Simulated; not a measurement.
**AlBSi (triplet): one geometry, many settings**

What do other methods and options give for AlBSi (triplet) at this geometry, and how long do they take?

Method: the settings change from run to run; program: unnamed code, Gaussian basis.

21 further runs of the same task are left out: 10 that didn't finish, 11 set aside as unsound or not needed.

### Step 1. What is computed

The geometry is a PBE0/def2-TZVP stationary point (not a proven minimum).

3 atoms, charge 0, spin multiplicity 3.

Atoms are counted from 1 here; the program's logs count them from 0.

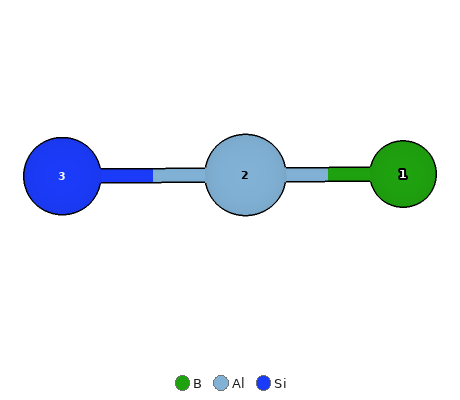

The geometry (boron green, aluminium light blue, silicon blue); atoms are numbered from 1 in the order of the file.

### Step 2. NEVPT2(2,3)/6-31G

Input file in.yaml:

```yaml
crystal:
  periodic: [false, false, false]
  atoms:
    - {symbol: B, position_ang: [0.000000, 0.000000, -2.147800]}
    - {symbol: Al, position_ang: [0.000000, 0.000000, -0.109600]}
    - {symbol: Si, position_ang: [0.000000, 0.000000, 2.257400]}
basis:
  gaussian: {orbitals: 6-31G}
magnetization: {spin_polarized: false, initial_magnetization: 2}
correlation: {method: sc_nevpt2, electrons: valence, active_space: {window: {electrons: 2, orbitals: 3}}}
```

On the command line:

```console
dft run in.yaml --threads 1 --pin off --events-out ev --progress --plain --max-ram 2393MiB
```

What it wrote:

```text
Functional definition: HF
  name "HF"
  cite "Fock, Z. Phys. 61, 126 (1930) doi:10.1007/BF01340294"
  parent pbe
  exchange = exact_x
  correlation = 0
404 factors; integrals over basis functions are off by at most 8.3e-5 eV
mean field evaluation 1: about -15105.3277 eV, gradient 1.4e1 eV
mean field evaluation 2: about -15105.3790 eV, gradient 1.4e1 eV
mean field evaluation 4: about -15107.2698 eV, gradient 3.4e0 eV
mean field evaluation 8: about -15107.9602 eV, gradient 1.2e0 eV
mean field evaluation 16: about -15108.7516 eV, gradient 1.2e0 eV
mean field evaluation 32: about -15108.3215 eV, gradient 3.2e-1 eV
mean field evaluation 64: about -15108.3412 eV, gradient 1.5e-2 eV
mean field evaluation 96: about -15108.5300 eV, gradient 4.1e-1 eV
mean field evaluation 128: about -15107.0095 eV, gradient 6.2e0 eV
mean field evaluation 160: about -15106.7763 eV, gradient 8.3e0 eV
mean field evaluation 192: about -15106.0306 eV, gradient 1.9e0 eV
mean field evaluation 224: about -15107.6041 eV, gradient 2.3e0 eV
mean field evaluation 256: about -15108.0510 eV, gradient 5.4e-1 eV
mean field -15108.80746035 eV, -555.2384330503 hartree, gradient 2.4e-6 eV, S^2 2.000000; 16 other end points of the search recorded, 0 dependent functions left out
reference -15108.80746035 eV, -555.2384330503 hartree; 17, 15 occupied and 18, 20 virtual orbitals, 404 factors
state -15108.80746035 eV, -555.2384330503 hartree
state -15108.80746035 eV, -555.2384330503 hartree; corrected -15111.35120312 eV, -555.3319138730 hartree
state -15108.55384540 eV, -555.2291128728 hartree
state -15108.55384540 eV, -555.2291128728 hartree; corrected -15111.16082310 eV, -555.3249175361 hartree
state -15108.80746035 eV, -555.2384330503 hartree; corrected -15111.35120312 eV, -555.3319138730 hartree
state -15108.32765409 eV, -555.2208004957 hartree
state -15108.32765409 eV, -555.2208004957 hartree; corrected -15111.25931044 eV, -555.3285368792 hartree
state -15108.80746035 eV, -555.2384330503 hartree; corrected -15111.35120312 eV, -555.3319138730 hartree
WARN: 1 active orbitals are nearly empty or full. The corrections depend on them more than the energy does, and are more stable in an active space without them
Total energy: -15111.35120312 eV, -555.3319138730 hartree
```

Wall time 2.7 s (1 thread of AMD EPYC 9R45, shared host).

From the report: 4 determinants; active occupations 1.00, 1.00, 0.00. The report marks this result as in doubt.

### Step 3. HF/STO-3G

Edit in.yaml of step 2 so:

```diff
@@ -7,4 +7,5 @@
 basis:
-  gaussian: {orbitals: 6-31G}
+  gaussian: {orbitals: STO-3G}
 magnetization: {spin_polarized: false, initial_magnetization: 2}
-correlation: {method: sc_nevpt2, electrons: valence, active_space: {window: {electrons: 2, orbitals: 3}}}
+hamiltonian: {xc: hf}
+output: {forces: true, orbitals: {seedname: orbitals}}
```

Launched as before.

What it wrote:

```text
Functional definition: HF
  name "HF"
  cite "Fock, Z. Phys. 61, 126 (1930) doi:10.1007/BF01340294"
  parent pbe
  exchange = exact_x
  correlation = 0
248 factors; integrals over basis functions are off by at most 1.6e-4 eV
mean field evaluation 1: about -14926.5822 eV, gradient 1.4e1 eV
mean field evaluation 2: about -14926.5880 eV, gradient 1.4e1 eV
mean field evaluation 4: about -14927.9398 eV, gradient 7.1e0 eV
mean field evaluation 8: about -14928.4565 eV, gradient 4.0e-1 eV
mean field evaluation 16: about -14892.3556 eV, gradient 7.9e1 eV
mean field evaluation 32: about -14922.3828 eV, gradient 4.7e0 eV
mean field evaluation 64: about -14928.1752 eV, gradient 1.3e0 eV
mean field evaluation 96: about -14927.6449 eV, gradient 2.2e0 eV
mean field evaluation 128: about -14920.8217 eV, gradient 1.2e1 eV
mean field evaluation 160: about -14926.5561 eV, gradient 6.8e-1 eV
mean field -14928.45894999 eV, -548.6107475392 hartree, gradient 8.8e-6 eV, S^2 2.000000; 7 other end points of the search recorded, 0 dependent functions left out
the calculation of the forces begins
reference -14928.45894999 eV, -548.6107475392 hartree; 17, 15 occupied and 6, 8 virtual orbitals, 248 factors
Total energy: -14928.45894999 eV, -548.6107475392 hartree
Atom 0 at     0.000000     0.000000    -2.147800 Å, force    -0.000000     0.000000    -2.380357 eV/Å
Atom 1 at     0.000000     0.000000    -0.109600 Å, force     0.000000    -0.000000     4.441462 eV/Å
Atom 2 at     0.000000     0.000000     2.257400 Å, force    -0.000000     0.000000    -2.061105 eV/Å
Dipole moment:    -0.000000     0.000000    -0.454832 e Å
```

Run time: 0.39 s. Hardware: 1 thread of AMD EPYC 9R45, shared host.

### Step 4. HF/STO-3G

Edit in.yaml of step 3 so:

```diff
@@ -8,4 +8,4 @@
   gaussian: {orbitals: STO-3G}
-magnetization: {spin_polarized: false, initial_magnetization: 2}
+magnetization: {spin_polarized: true, initial_magnetization: 2}
 hamiltonian: {xc: hf}
-output: {forces: true, orbitals: {seedname: orbitals}}
+output: {orbitals: {seedname: orbitals}}
```

The command is unchanged.

What it wrote:

```text
Functional definition: HF
  name "HF"
  cite "Fock, Z. Phys. 61, 126 (1930) doi:10.1007/BF01340294"
  parent pbe
  exchange = exact_x
  correlation = 0
248 factors; integrals over basis functions are off by at most 1.6e-4 eV
mean field evaluation 1: about -14926.3986 eV, gradient 1.2e1 eV
mean field evaluation 2: about -14926.4042 eV, gradient 1.2e1 eV
mean field evaluation 4: about -14928.2415 eV, gradient 2.6e0 eV
mean field evaluation 8: about -14928.4945 eV, gradient 1.7e-2 eV
mean field evaluation 16: about -14928.7088 eV, gradient 1.3e0 eV
mean field evaluation 32: about -14928.9967 eV, gradient 3.9e-1 eV
mean field evaluation 64: about -14928.9643 eV, gradient 1.0e0 eV
mean field evaluation 96: about -14929.0492 eV, gradient 2.2e-1 eV
mean field evaluation 128: about -14929.1235 eV, gradient 8.1e-1 eV
mean field evaluation 160: about -14927.9982 eV, gradient 4.8e0 eV
mean field evaluation 192: about -14927.9204 eV, gradient 3.0e0 eV
mean field evaluation 224: about -14927.6122 eV, gradient 1.3e0 eV
mean field evaluation 256: about -14929.1146 eV, gradient 9.6e-2 eV
mean field evaluation 288: about -14929.2464 eV, gradient 1.8e-1 eV
mean field evaluation 320: about -14928.6555 eV, gradient 3.3e0 eV
mean field evaluation 352: about -14926.3986 eV, gradient 1.2e1 eV
mean field evaluation 384: about -14923.2796 eV, gradient 9.2e0 eV
mean field evaluation 416: about -14928.7879 eV, gradient 2.6e0 eV
mean field evaluation 448: about -14929.0287 eV, gradient 1.9e0 eV
mean field evaluation 480: about -14929.2130 eV, gradient 2.3e-1 eV
mean field evaluation 512: about -14923.3556 eV, gradient 1.5e1 eV
mean field evaluation 544: about -14927.2596 eV, gradient 5.2e0 eV
mean field evaluation 576: about -14929.2992 eV, gradient 2.6e-3 eV
mean field evaluation 608: about -14928.6945 eV, gradient 1.2e0 eV
mean field evaluation 640: about -14920.8249 eV, gradient 1.4e1 eV
mean field evaluation 672: about -14929.3006 eV, gradient 1.0e-5 eV
mean field -14929.30063804 eV, -548.6416790044 hartree, gradient 1.0e-5 eV, S^2 3.037534; 18 other end points of the search recorded, 0 dependent functions left out
reference -14929.30063804 eV, -548.6416790044 hartree; 17, 15 occupied and 6, 8 virtual orbitals, 248 factors
Total energy: -14929.30063804 eV, -548.6416790044 hartree
```

It took 0.78 s on 1 thread of AMD EPYC 9R45, shared host.

From the report: ⟨S²⟩ of the determinant 3.038 (pure triplet: 2.00). The determinant is far from a pure spin state, so its energy mixes those of several spin states (harmless only where they are near-degenerate, as at dissociation).

### Step 5. MP2 on UHF/cc-pVDZ

Edit in.yaml of step 4 so:

```diff
@@ -7,5 +7,6 @@
 basis:
-  gaussian: {orbitals: STO-3G}
+  gaussian: {orbitals: cc-pVDZ}
 magnetization: {spin_polarized: true, initial_magnetization: 2}
-hamiltonian: {xc: hf}
-output: {orbitals: {seedname: orbitals}}
+hamiltonian: {pseudopotentials: {relativity: none}}
+correlation: {method: mp2, electrons: outside_noble_gas}
+scf: {lower_state_search: off}
```

Same command.

What it wrote:

```text
Functional definition: HF
  name "HF"
  cite "Fock, Z. Phys. 61, 126 (1930) doi:10.1007/BF01340294"
  parent pbe
  exchange = exact_x
  correlation = 0
these checks for a lower state are left out or cut short: stability, starts, cluster_reference, orbital_swaps, neighbouring_geometries, increment
500 factors; integrals over basis functions are off by at most 8.6e-4 eV
mean field evaluation 1: about -15107.5314 eV, gradient 9.7e0 eV
mean field evaluation 2: about -15107.6347 eV, gradient 9.8e0 eV
mean field evaluation 4: about -15109.1765 eV, gradient 3.0e0 eV
mean field evaluation 8: about -15109.4594 eV, gradient 1.3e0 eV
mean field evaluation 16: about -15111.0726 eV, gradient 3.4e-3 eV
mean field -15111.07256553 eV, -555.3216741302 hartree, gradient 2.4e-6 eV, S^2 2.991765; 0 other end points of the search recorded, 0 dependent functions left out
11 core orbitals not correlated: weight in the atoms' cores, before any rotation towards them, 1.000 or more for the frozen orbitals, at most 0.000 for the correlated occupied ones
reference -15111.07256553 eV, -555.3216741302 hartree; 6, 4 occupied and 33, 35 virtual orbitals, 500 factors
second order -3.97510422 eV of doubles, -0.00000000 eV of singles
Total energy: -15115.04766974 eV, -555.4677565157 hartree
Checks for a lower state left out: stability, starts, cluster_reference, orbital_swaps, neighbouring_geometries, increment
```

It took 0.33 s on 1 thread of AMD EPYC 9R45, shared host.

From the report: ⟨S²⟩ of the determinant 2.992 (pure triplet: 2.00). The determinant is far from a pure spin state, so its energy mixes those of several spin states (harmless only where they are near-degenerate, as at dissociation).

### Step 6. MP2 on UHF/cc-pVDZ

Edit in.yaml of step 5 so:

```diff
@@ -9,4 +9,3 @@
 magnetization: {spin_polarized: true, initial_magnetization: 2}
-hamiltonian: {pseudopotentials: {relativity: none}}
 correlation: {method: mp2, electrons: outside_noble_gas}
-scf: {lower_state_search: off}
+output: {forces: true}
```

Launched as before.

What it wrote:

```text
Functional definition: HF
  name "HF"
  cite "Fock, Z. Phys. 61, 126 (1930) doi:10.1007/BF01340294"
  parent pbe
  exchange = exact_x
  correlation = 0
500 factors; integrals over basis functions are off by at most 8.6e-4 eV
mean field evaluation 1: about -15107.5314 eV, gradient 9.7e0 eV
mean field evaluation 2: about -15107.6347 eV, gradient 9.8e0 eV
mean field evaluation 4: about -15109.1765 eV, gradient 3.0e0 eV
mean field evaluation 8: about -15109.4594 eV, gradient 1.3e0 eV
mean field evaluation 16: about -15111.0726 eV, gradient 3.4e-3 eV
mean field evaluation 32: about -15111.2272 eV, gradient 3.3e-1 eV
mean field evaluation 64: about -15109.4661 eV, gradient 8.4e0 eV
mean field evaluation 96: about -15102.6140 eV, gradient 1.7e1 eV
mean field evaluation 128: about -15109.5298 eV, gradient 8.8e-5 eV
mean field evaluation 160: about -15110.5140 eV, gradient 3.4e-6 eV
mean field evaluation 192: about -15111.2290 eV, gradient 1.1e-5 eV
mean field evaluation 224: about -15111.3468 eV, gradient 1.1e-4 eV
mean field evaluation 256: about -15111.3451 eV, gradient 1.5e-1 eV
mean field evaluation 288: about -15104.7193 eV, gradient 1.5e1 eV
mean field evaluation 320: about -15111.3358 eV, gradient 2.6e-1 eV
mean field evaluation 352: about -15111.3431 eV, gradient 1.9e-1 eV
mean field evaluation 384: about -15111.0039 eV, gradient 3.8e-1 eV
mean field evaluation 416: about -15111.0401 eV, gradient 5.3e-1 eV
mean field evaluation 448: about -15107.1592 eV, gradient 8.7e0 eV
mean field evaluation 480: about -15111.1993 eV, gradient 5.0e-1 eV
mean field evaluation 512: about -15111.0726 eV, gradient 1.2e-2 eV
mean field evaluation 544: about -15109.1615 eV, gradient 5.0e-1 eV
mean field evaluation 576: about -15109.1231 eV, gradient 7.6e-1 eV
mean field evaluation 608: about -15111.3468 eV, gradient 2.8e-6 eV
mean field -15111.34680471 eV, -555.3317522344 hartree, gradient 1.6e-6 eV, S^2 2.992495; 27 other end points of the search recorded, 0 dependent functions left out
11 core orbitals not correlated: weight in the atoms' cores, before any rotation towards them, 1.000 or more for the frozen orbitals, at most 0.000 for the correlated occupied ones
reference -15111.34680471 eV, -555.3317522344 hartree; 6, 4 occupied and 33, 35 virtual orbitals, 500 factors
second order -3.89733857 eV of doubles, -0.00000000 eV of singles
the calculation of the forces begins
Total energy: -15115.24414328 eV, -555.4749767850 hartree
Atom 0 at     0.000000     0.000000    -2.147800 Å, force    -0.000000    -0.000000    -0.264549 eV/Å
Atom 1 at     0.000000     0.000000    -0.109600 Å, force     0.000000     0.000000     0.043439 eV/Å
Atom 2 at     0.000000     0.000000     2.257400 Å, force     0.000000    -0.000000     0.221110 eV/Å
Dipole moment:    -0.000000     0.000000    -0.045612 e Å
```

Wall time 6 s (1 thread of AMD EPYC 9R45, shared host).

From the report: ⟨S²⟩ of the determinant 2.992 (pure triplet: 2.00). The determinant is far from a pure spin state, so its energy mixes those of several spin states (harmless only where they are near-degenerate, as at dissociation).

(Continued in part 2 of 2.)
